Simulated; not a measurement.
# What Ag3SI (Pm-3m) distorts into

Wanted: the energy along a soft mode of Ag3SI (Pm-3m) and the structure at the end.

Main program and level: unnamed code; DFT PBEsol, scalar-relativistic, plane waves, PAW; PAW set soft_1.

### 1. Set-up

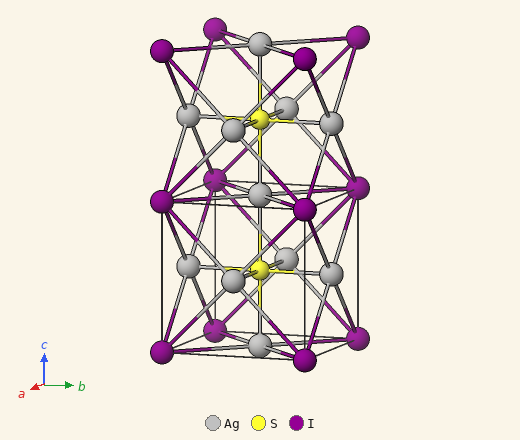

Start, viewed slightly off an axis; silver light grey, sulfur yellow, iodine purple. 1×1×2 cells are drawn. Some periodic images of atoms are drawn too.

### 2. Response at finite wavevector

The cell comes from relaxations at this level that are not shown. Stability and thermal properties need the whole zone. Linear response on a 2×2×2 q mesh gives force constants as far as a supercell of that size would, and the tensors from the zone-centre run are typed in so that the long-range dipole term is interpolated apart.

File input.yaml:

```yaml
crystal:
  lattice:
    - [4.8693896485, 0.0, 0.0]
    - [0.0, 4.8693896485, 0.0]
    - [0.0, 0.0, 4.8693896485]
  atoms:
    - { symbol: Ag, position: [0.5, 0.5, 0.0] }
    - { symbol: Ag, position: [0.0, 0.5, 0.5] }
    - { symbol: Ag, position: [0.5, 0.0, 0.5] }
    - { symbol: S, position: [0.5, 0.5, 0.5] }
    - { symbol: I, position: [0.0, 0.0, 0.0] }
kpoints:
  mp_grid: { grid: [8, 8, 8] }
hamiltonian:
  xc: pbesol
  pseudopotentials: { kind: paw, paw: { folder: soft_1 }, xc_functional: pbe }
scf:
  occupations: { method: fixed }
output:
  eigenvalues: true
phonons:
  method: dfpt
  qmesh: [2, 2, 2]
  temperatures: { t_max: 1000, t_step: 50 }
  qpath:
    path:
      - [[0.0, 0.0, 0.0], [0.0, 0.5, 0.0], [0.5, 0.5, 0.0], [0.0, 0.0, 0.0], [0.5, 0.5, 0.5], [0.0, 0.5, 0.0]]
      - [[0.5, 0.5, 0.5], [0.5, 0.5, 0.0]]
    npoints: 10
  non_analytic_term:
    high_frequency_dielectric_tensor: [[8.9292, 0.0, 0.0], [0.0, 8.9292, 0.0], [0.0, 0.0, 8.9292]]
    born_effective_charges:
      - { species: Ag, tensor: [[1.3068, 0.0, 0.0], [0.0, 1.3068, 0.0], [0.0, 0.0, 1.2488]] }
      - { species: Ag, tensor: [[1.2488, 0.0, 0.0], [0.0, 1.3068, 0.0], [0.0, 0.0, 1.3068]] }
      - { species: Ag, tensor: [[1.3068, 0.0, 0.0], [0.0, 1.2488, 0.0], [0.0, 0.0, 1.3068]] }
      - { species: S, tensor: [[-1.521, 0.0, 0.0], [0.0, -1.521, 0.0], [0.0, 0.0, -1.521]] }
      - { species: I, tensor: [[-2.3413, 0.0, 0.0], [0.0, -2.3413, 0.0], [0.0, 0.0, -2.3413]] }
    source: "zone-centre run at this cell"
```

Command:

```sh
$ dft run input.yaml --threads 4 --pin off --max-ram 10240MiB --backend cpu --events-out ev --progress --plain --runs-dir out
```

Numbers of over 12 decimals in the logs are rounded to 6 here.

What it wrote:

```text
Engine: dft, aarch64-unknown-linux-gnu
Pseudopotentials: kind: paw
Pseudopotential: Ag, paw, valence charge 19, recommended cutoff 420 eV (normal), soft_1/Ag.paw
Pseudopotential: S, paw, valence charge 6, recommended cutoff 420 eV (normal), soft_1/S.paw
Pseudopotential: I, paw, valence charge 17, recommended cutoff 420 eV (normal), soft_1/I.paw
Functional definition: PBEsol
  exchange = pbesol_x
  correlation = pbesol_c
Crystal: 5 atoms, lattice volume = 115.458 Å³
Basis set: ecut = 420 eV, 2301 PW (Γ), exchange–correlation on 72×72×72 points (8 copies of the dense FFT grid, shifted against one another)
Bands: 48, of which v1, the nominal top of the filled ones, is band 40 counted from 1 (39 counted from 0)
Symmetry: 48 space group operations
k-points: 35 of 512
Non-local potential: Ag, projectors of the file, l = 0: 3, l = 1: 2, l = 2: 2, l = 3: 1
Non-local potential: S, projectors of the file, l = 0: 2, l = 1: 2, l = 2: 1
Non-local potential: I, projectors of the file, l = 0: 2, l = 1: 2, l = 2: 2, l = 3: 1
PAW form: soft (Blöchl's): semilocal exchange-correlation on the pseudo side does not see the compensation charge
PAW frozen core: Ag, regenerated for the run's functional, and the local potential with it (the file was generated under x = pbe(κ = 0.804, μ = 0.219515), c = pbe(β = 0.066725))
PAW frozen core: S, regenerated for the run's functional, and the local potential with it (the file was generated under x = pbe(κ = 0.804, μ = 0.219515), c = pbe(β = 0.066725))
PAW frozen core: I, regenerated for the run's functional, and the local potential with it (the file was generated under x = pbe(κ = 0.804, μ = 0.219515), c = pbe(β = 0.066725))
PAW one-centre angular grid: Ag, 590 points (default); XC on 64 Gauss nodes
PAW one-centre angular grid: S, 110 points (default); XC on 64 Gauss nodes
PAW one-centre angular grid: I, 590 points (default); XC on 64 Gauss nodes
Initial density: superposition of atomic densities (chi_scale 0.1, normalization cell, long waves kept (reshape's long-wave potential 0.01 eV rms))
Initial wavefunctions: pseudopotential atomic-orbital guess
Functional: x = pbesol(κ = 0.804, μ = 0.123457), c = pbesol(β = 0.046)
SCF iter   1: F=—  HF=-30885.376150 eV  |F-HF|=—  |Δ(HF+E_count)|=         —  Δρ=3.76e-2  dr2=4.37e0  ethr=3.10e-3  ⟨swp⟩=5.0  Hψ=5621  notcnv=0  defer=184
preconditioner: auto → Resta (q_TF=auto, 2.566 Å⁻¹)  ε∞=7.3  [insulator: Δε(μ)=0.107 eV  Ē_g=9.351 eV  n_scr=26 (ndim 8)  ℏωp=23.4 eV  f_vac=0.010  ε∞_Penn≈7.3]
SCF iter   2: F=—  HF=-30884.324578 eV  |F-HF|=—  |Δ(HF+E_count)|=    1.05e0  Δρ=1.55e-2  dr2=7.14e-1  ethr=3.10e-3  ⟨swp⟩=2.6  Hψ=2881  notcnv=0  defer=194
SCF iter   3: F=—  HF=-30884.134904 eV  |F-HF|=—  |Δ(HF+E_count)|=   1.90e-1  Δρ=4.75e-3  dr2=3.17e-2  ethr=8.92e-4  ⟨swp⟩=2.7  Hψ=2802  notcnv=0  defer=203
SCF iter   4: F=—  HF=-30884.136289 eV  |F-HF|=—  |Δ(HF+E_count)|=   1.39e-3  Δρ=1.94e-3  dr2=4.19e-3  ethr=3.96e-5  ⟨swp⟩=2.9  Hψ=2550  notcnv=0  defer=205
SCF iter   5: F=—  HF=-30884.137448 eV  |F-HF|=—  |Δ(HF+E_count)|=   1.16e-3  Δρ=6.80e-4  dr2=6.67e-4  ethr=5.24e-6  ⟨swp⟩=2.1  Hψ=2523  notcnv=0  defer=205
SCF iter   6: F=—  HF=-30884.137297 eV  |F-HF|=—  |Δ(HF+E_count)|=   1.51e-4  Δρ=1.71e-4  dr2=6.55e-5  ethr=8.33e-7  ⟨swp⟩=2.0  Hψ=2579  notcnv=0  defer=205
SCF iter   7: F=—  HF=-30884.137296 eV  |F-HF|=—  |Δ(HF+E_count)|=   7.90e-7  Δρ=4.79e-5  dr2=5.81e-6  ethr=8.19e-8  ⟨swp⟩=2.8  Hψ=3045  notcnv=0  defer=199
SCF iter   8: F=—  HF=-30884.137297 eV  |F-HF|=—  |Δ(HF+E_count)|=   1.56e-6  Δρ=1.39e-5  dr2=2.66e-7  ethr=7.26e-9  ⟨swp⟩=2.0  Hψ=2625  notcnv=0  defer=188
SCF iter   9: F=—  HF=-30884.137298 eV  |F-HF|=—  |Δ(HF+E_count)|=   1.60e-7  Δρ=2.32e-6  dr2=7.78e-9  ethr=3.33e-10  ⟨swp⟩=2.0  Hψ=2241  notcnv=0  defer=188
SCF iter  10: F=—  HF=-30884.137298 eV  |F-HF|=—  |Δ(HF+E_count)|=   2.48e-9  Δρ=8.22e-7  dr2=1.06e-9  ethr=9.73e-12  ⟨swp⟩=2.0  Hψ=2575  notcnv=0  defer=189
SCF iter  11: F=—  HF=-30884.137298 eV  |F-HF|=—  |Δ(HF+E_count)|=  2.18e-11  Δρ=2.74e-7  dr2=8.31e-11  ethr=1.32e-12  ⟨swp⟩=2.0  Hψ=2277  notcnv=0  defer=189
SCF iter  12: F=-30884.137298 eV  HF=-30884.137298 eV  |F-HF|=7.28e-12  |Δ(HF+E_count)|=  3.64e-12  Δρ=4.04e-8  dr2=1.84e-12  ethr=1.00e-12  ⟨swp⟩=16.9  Hψ=11303  notcnv=0
SCF 1 converged in 12 iterations: F = -30884.137298 eV  dr2 = 1.84e-12
  greatest PAW one-centre occupation: 1.001 electrons in one spin orbital (limit 2), on the Ag atom at site 2 (counted from 0), in its partial waves of l = 0
NSCF: frozen V_eff on 35 k-points
NSCF: frozen V_eff on 125 k-points
DFPT response loops at q = (0, 0, 0) (fractional): preconditioner auto → Resta (q_TF=auto, 2.566 Å⁻¹)  ε∞=9.2 (no band partly filled); β = 1.00, the filter's whole step (`scf.mixing.beta` (0.50) is not read by the response loops at its default; to damp them type it under 1.00, their step now; it binds the ground state too); Broyden in place of MSR1
NSCF: frozen V_eff on 250 k-points
DFPT response loops at q = (0, 0, -0.5) (fractional): mixed as the last ones told, above
NSCF: frozen V_eff on 250 k-points
DFPT response loops at q = (0, -0.5, -0.5) (fractional): mixed as the last ones told, above
NSCF: frozen V_eff on 250 k-points
DFPT response loops at q = (-0.5, -0.5, -0.5) (fractional): mixed as the last ones told, above
SCF converged after 12 iterations
Free energy (F): -30884.137298 eV
Harris-Foulkes:  -30884.137298 eV  (|F-HF|=7.28e-12)
Internal energy: -30884.137298 eV  (E = F + TS)
E sigma→0 (E₀):  -30884.137298 eV
Fermi energy:    10.400882 eV
--- Per-component energies (eV) ---
  E_band       = -1333.087352
  E_kinetic    = 1671.030173
  E_local      = -10183.410399  (includes V_loc(G=0)·N_el)
  E_nonlocal   = 259.500591
  E_hartree    = 4777.845752
  E_xc         = -666.207787
  E_vxc        = -791.819190  (∫ρ·V_xc dr)
  E_paw        = -16963.776619  (= ΣΔE_a)
  E_vpaw       = -1844.078664  (= ΣTr[D̂ρ^β])
  E_aug_tail   = -0.001322  (compensation charges beyond the density's cutoff)
  E_ewald      = -9780.559992
  E_core_change = 1.442306  (= ΣΔE_core)
  E_smearing   = -0.000000  (= −TS)
  E_closure    = -0.000000  (closes the sum)
  Σ components = -30884.137298   (vs F -30884.137298, Δ=0.00e0)
--- Band table (eV; the first three rows and the last of 35) ---
  k-point 0: bands = [... 36 lower, 7.5193, 8.6674, 8.6674, 8.6674, 11.1133, 12.3462, 12.3462, 17.9404, ... 4 higher]
  k-point 1: bands = [... 36 lower, 7.5702, 8.6582, 8.7517, 8.7517, 11.5304, 12.4003, 12.6309, 17.0495, ... 4 higher]
  k-point 2: bands = [... 36 lower, 7.8501, 8.6565, 8.9324, 8.9324, 12.4403, 12.5590, 13.4395, 15.8980, ... 4 higher]
  k-point 34: bands = [... 36 lower, 7.4473, 9.3135, 9.3135, 9.3135, 15.2980, 15.2980, 15.2980, 15.7349, ... 4 higher]
--- Phonons (Γ-DFPT): 4 representative perturbations + reference (Σ response iterations 13) ---
  ASR residual: 5.128e-5 → 0.000e0 eV/Å²; symmetrization residual: 6.249e-6 eV/Å²
  ASR residual per site (eV/Å²): 5.13e-5 5.13e-5 5.13e-5 1.31e-5 4.02e-5
  Γ frequencies (cm⁻¹): -73.09 -73.09 -73.09 -50.70 -50.70 -50.70 0.00 0.00 0.00 29.38 29.38 29.38 306.47 306.47 306.47
--- Phonons (arbitrary-q DFPT): 4 irreducible q on the 2×2×2 mesh ---
  q = [0.0000, 0.0000, 0.0000] (star 1, of the zone-centre solve; hermiticity 1.38e-6, symmetrization 7.09e-12): -73.09 -73.09 -73.09 -50.70 -50.70 -50.70 -0.00 -0.00 0.00 29.38 29.38 29.38 306.47 306.47 306.47
  q = [0.0000, 0.0000, -0.5000] (star 3, 9 solved perturbations in 975 linear systems a pass and spin channel, the states on 125 of 512 k-point pairs; hermiticity 1.82e-6, symmetrization 8.03e-12): -63.62 -63.62 -48.28 -40.71 -40.71 -24.91 -24.91 -17.55 41.47 41.47 62.95 152.97 267.92 308.45 308.45
  q = [0.0000, -0.5000, -0.5000] (star 3, 9 solved perturbations in 975 linear systems a pass and spin channel, the states on 125 of 512 k-point pairs; hermiticity 1.66e-6, symmetrization 1.59e-12): -51.39 -48.20 -48.20 -39.69 -39.69 -39.65 9.77 13.60 13.60 33.14 148.09 155.91 252.67 252.67 305.57
  q = [-0.5000, -0.5000, -0.5000] (star 1, 4 solved perturbations in 350 linear systems a pass and spin channel, the states on 125 of 512 k-point pairs; hermiticity 1.91e-6, symmetrization 1.60e-11): -38.51 -38.51 -38.51 -36.86 -36.86 -36.86 50.18 50.18 50.18 148.03 148.03 158.89 258.85 258.85 258.85
  sum rule: each row above includes the acoustic sum rule's correction from the zone centre's row sums; it moved no ω² by more than (0.36 cm⁻¹)²
  mesh force constants: q→R imaginary residual 7.62e-18; ASR residual 5.128e-5 → 0.000e0 eV/Å²; symmetrization residual 1.421e-14 eV/Å²
  interpolated dispersion: 63 rows × 15 modes
  density of states and harmonic sums: on the 14×14×14 q-mesh, interpolated from the force constants of a 2×2×2 supercell (with the dipole–dipole term of supplied tensors)
  largest difference from the sums on the solved wave vectors: F 1.06e-1 eV, S 1.67e-4 and C_V 6.22e-5 eV/K
  zero-point energy: 0.075705 eV/cell   skipped modes (ω ≤ 0): 779, of them read as no rigid motion or as one in doubt: 776 (6.422e0 modes/cell left out, lowest -73.09 cm⁻¹)   left out of the sums: 4.28e-1 of the cell's modes: C_V's classical limit lies that fraction below 3 k_B per atom; for a crystal, a wire or a layer, F and S can be off by more, and a phonons.interpolated_qmesh denser along its periods is the remedy for the sampling
```

The job ended after 6.4 min (4 threads of Arm Neoverse V2, shared host; peak memory 1.8 GiB).

This step gave:

| Item | Value |
| --- | --- |
| gap on the k-mesh | 0.7124 eV |
| volume per atom | 23.09 Å³ |
| sum-rule residual before enforcement | 5.13e-5 eV/Å² |
| lowest frequency on the path | -73.09 cm⁻¹ |
| point group | m-3m |
| highest frequency on the path or at a solved wavevector | 312.4 cm⁻¹ |
| highest optical mode at the zone centre (no LO-TO term) | 306.5 cm⁻¹ |
| lowest optical zone-centre mode | -73.09 cm⁻¹ |
| lowest mode on the q mesh (acoustic modes at Γ apart) | -73.09 cm⁻¹ |

Frequencies (cm⁻¹) solved at each irreducible wavevector; negative means imaginary. Frequencies by wavevector, by row:

| q in reciprocal lattice units | star | mode 1 | mode 2 | mode 3 | mode 4 | mode 13 | mode 14 | mode 15 |
| --- | --- | --- | --- | --- | --- | --- | --- | --- |
| 0 0 0 | 1 | -73.1 | -73.1 | -73.1 | -50.7 | 306.5 | 306.5 | 306.5 |
| 0 0 -0.5 | 3 | -63.6 | -63.6 | -48.3 | -40.7 | 267.9 | 308.4 | 308.4 |
| 0 -0.5 -0.5 | 3 | -51.4 | -48.2 | -48.2 | -39.7 | 252.7 | 252.7 | 305.6 |
| -0.5 -0.5 -0.5 | 1 | -38.5 | -38.5 | -38.5 | -36.9 | 258.9 | 258.9 | 258.9 |

Interpolated from a 2×2×2 q mesh, with the LO-TO term (at Γ the limit along the path; where Γ stands inside the path, tables give the limit on arrival). The phonon branches at the labelled points (cm⁻¹):

| point | branch 1 | branch 2 | branch 3 | branch 4 | branch 12 | branch 13 | branch 14 | branch 15 |
| --- | --- | --- | --- | --- | --- | --- | --- | --- |
| Γ | -73 | -73 | -66 | -51 | 63 | 306 | 306 | 312 |
| X | -64 | -64 | -48 | -41 | 153 | 268 | 308 | 308 |
| M | -51 | -48 | -48 | -40 | 156 | 253 | 253 | 306 |
| Γ | -73 | -73 | -66 | -51 | 63 | 306 | 306 | 312 |
| R | -38 | -38 | -38 | -37 | 159 | 259 | 259 | 259 |
| X | -64 | -64 | -48 | -41 | 153 | 268 | 308 | 308 |
| jump to R | -38 | -38 | -38 | -37 | 159 | 259 | 259 | 259 |
| M | -51 | -48 | -48 | -40 | 156 | 253 | 253 | 306 |

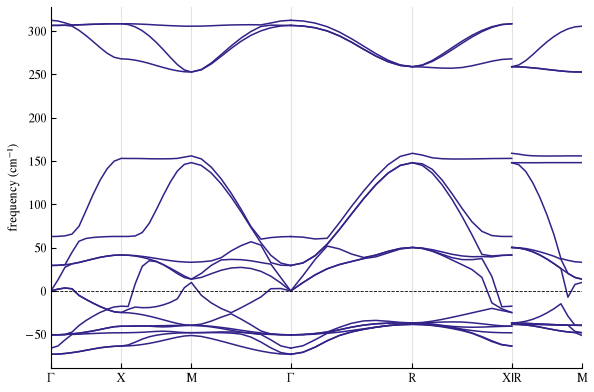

Phonon branches along the path.

Symmetry leaves 4 wavevectors to solve. The lowest mode among them, the acoustic zeros apart, lies at Γ and is imaginary, 73.1i cm⁻¹, so the energy falls along it.

### 3. The mode frozen in, largest atomic shift 0 Å

The mode followed lies at Γ with frequency 73.1i cm⁻¹ and is 3-fold degenerate, the softest among the wavevectors solved. At small amplitude the distorted cell has space group no. 160 by a symmetry search on the positions. The undistorted cell that holds it gives the zero of energy on the same k mesh.

input.yaml, the sections that differ from step 2:

```yaml
scf:
  occupations: { method: gaussian, width: 0.02 }
output:
  forces: true
  stress: true
  eigenvalues: true
# crystal, kpoints, hamiltonian: as in step 2
# phonons: removed
```

What it wrote:

```text
[...]
Crystal: 5 atoms, lattice volume = 115.458 Å³
Basis set: ecut = 420 eV, 2301 PW (Γ), exchange–correlation on 72×72×72 points (8 copies of the dense FFT grid, shifted against one another)
Bands: 48, of which v1, the nominal top of the filled ones, is band 40 counted from 1 (39 counted from 0)
Symmetry: 48 space group operations
[...]
k-points: 35 of 512
[...]
k-point 0: bands = [... 36 lower, 7.5193, 8.6673, 8.6673, 8.6673, 11.1133, 12.3462, 12.3462, 17.9404, ... 3 higher]
  k-point 1: bands = [... 36 lower, 7.5702, 8.6582, 8.7517, 8.7517, 11.5304, 12.4003, 12.6309, 17.0495, ... 3 higher]
  k-point 2: bands = [... 36 lower, 7.8501, 8.6565, 8.9324, 8.9324, 12.4403, 12.5590, 13.4395, 15.8980, ... 3 higher]
  k-point 34: bands = [... 36 lower, 7.4473, 9.3135, 9.3135, 9.3135, 15.2980, 15.2980, 15.2980, 15.7349, ... 3 higher]
[key lines of the parts left out:]
SCF converged after 9 iterations
Free energy (F): -30884.137298 eV
Fermi energy:    10.757582 eV
P = ⅓ Tr σ = 0.0038 GPa (0.038 kbar)
```

The job ended after 3.1 s (4 threads; peak memory 0.5 GiB).

This step gave:

```
pressure                         : 0.003819 GPa
energy from the undistorted cell : 0 meV/atom
```

At this level the gap is 0.71 eV on the k-mesh of the self-consistent run, which can miss the band edges.

### 4. The mode frozen in, largest atomic shift 0.45 Å

The atoms are moved along the unstable eigenvector, the largest shift by 0.45 Å, with the cell fixed.

input.yaml, the sections that differ from step 3:

```yaml
crystal:
  lattice:
    - [4.8693896485, 0.0, 0.0]
    - [0.0, 4.8693896485, 0.0]
    - [0.0, 0.0, 4.8693896485]
  atoms:
    - { symbol: Ag, position: [0.4659902385, 0.5340097615, -0.0435907074] }
    - { symbol: Ag, position: [0.0435907074, 0.5340097615, 0.5340097615] }
    - { symbol: Ag, position: [0.4659902385, -0.0435907074, 0.5340097615] }
    - { symbol: S, position: [0.5533552745, 0.4466447255, 0.4466447255] }
    - { symbol: I, position: [0.0072851828, -0.0072851828, -0.0072851828] }
# kpoints, hamiltonian, scf, output: as in step 3
```

What it wrote:

```text
[...]
Crystal: 5 atoms, lattice volume = 115.458 Å³
Basis set: ecut = 420 eV, 2301 PW (Γ), exchange–correlation on 72×72×72 points (8 copies of the dense FFT grid, shifted against one another)
Bands: 48, of which v1, the nominal top of the filled ones, is band 40 counted from 1 (39 counted from 0)
Symmetry: 6 space group operations
[...]
k-points: 65 of 512 (time reversal used)
[...]
k-point 0: bands = [... 36 lower, 7.7731, 9.2160, 9.2160, 9.2913, 10.8122, 12.3453, 12.3453, 17.3996, ... 2 higher]
  k-point 1: bands = [... 36 lower, 7.9868, 9.0753, 9.2402, 9.2936, 11.2210, 12.4091, 12.6889, 16.7510, ... 2 higher]
  k-point 2: bands = [... 36 lower, 8.3475, 8.9057, 9.2761, 9.2829, 12.0587, 12.5985, 13.4956, 15.7878, ... 2 higher]
  k-point 64: bands = [... 36 lower, 7.6173, 8.5269, 8.8945, 8.8945, 13.8458, 14.6607, 14.6607, 16.3155, ... 2 higher]
[key lines of the parts left out:]
SCF converged after 9 iterations
Free energy (F): -30884.363047 eV
Fermi energy:    10.470980 eV
P = ⅓ Tr σ = -1.6541 GPa (-16.541 kbar)
```

It took 8.5 s on 4 threads; peak memory 0.55 GiB.

Numbers from this step:

```yaml
pressure: -1.654 GPa
gap_on_the_k_mesh: 0.6836 eV
energy_from_the_undistorted_cell: -45.15 meV/atom
```

The energy, extrapolated to zero smearing, is -45.15 meV/atom against the undistorted cell.

The run ends at a pressure of -1.65 GPa, with forces up to 0.14 eV/Å.

### 5. Energy along the mode, all amplitudes (two of the runs are shown above)

An imaginary frequency means negative curvature, so the energy should fall and then rise again as anharmonic terms take over.

Numbers from this step:

| Quantity | Value |
| --- | --- |
| depth at the lowest point sampled | 45.15 meV/atom |
| largest atomic shift at that point | 0.45 Å |

The energy from the parent by largest atomic shift:

| largest atomic shift (Å) | energy from the parent (meV/atom) |
| --- | --- |
| 0.000 | 0 |
| 0.040 | -0.608 |
| 0.080 | -2.40 |
| 0.140 | -7.14 |
| 0.220 | -16.5 |
| 0.320 | -30.5 |
| 0.450 | -45.1 |
| 0.600 | -37.8 |

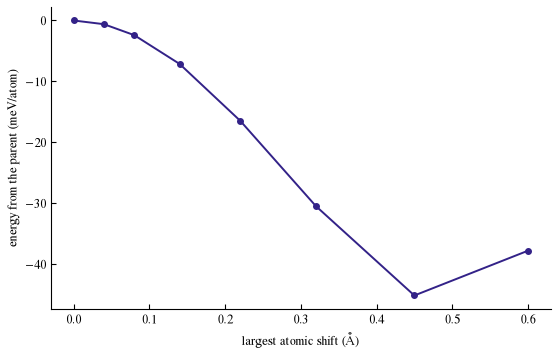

Energy from the parent against largest atomic shift.

Displacement at unit largest shift by atom:

| atom | x (Å) | y (Å) | z (Å) | size |
| --- | --- | --- | --- | --- |
| Ag1 | -0.368 | 0.368 | -0.472 | 0.703 |
| Ag2 | 0.472 | 0.368 | 0.368 | 0.703 |
| Ag3 | -0.368 | -0.472 | 0.368 | 0.703 |
| S4 | 0.577 | -0.577 | -0.577 | 0.999 |
| I5 | 0.079 | -0.079 | -0.079 | 0.137 |

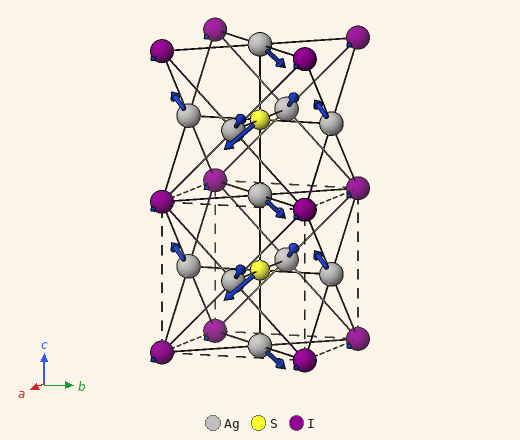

Displacement at unit largest shift as arrows, the longest 0.999 Å. 1×1×2 cells are drawn. Some periodic images of atoms are drawn too.

The lowest of the steps tried is at 0.45 Å, 45.1 meV/atom below the parent; the bottom of the well need not coincide with a step.

(Part 1 of 2 ends here.)

[Logs are printed without paths, hosts, clocks, repeated set-up lines and the standing remarks that a program may print on its own settings, such as how far it seeks lower states.]

[Hosts, paths, dates, database ids (printed as entryN), source tags and the programs' standing remarks are cut or masked in the printed files.]
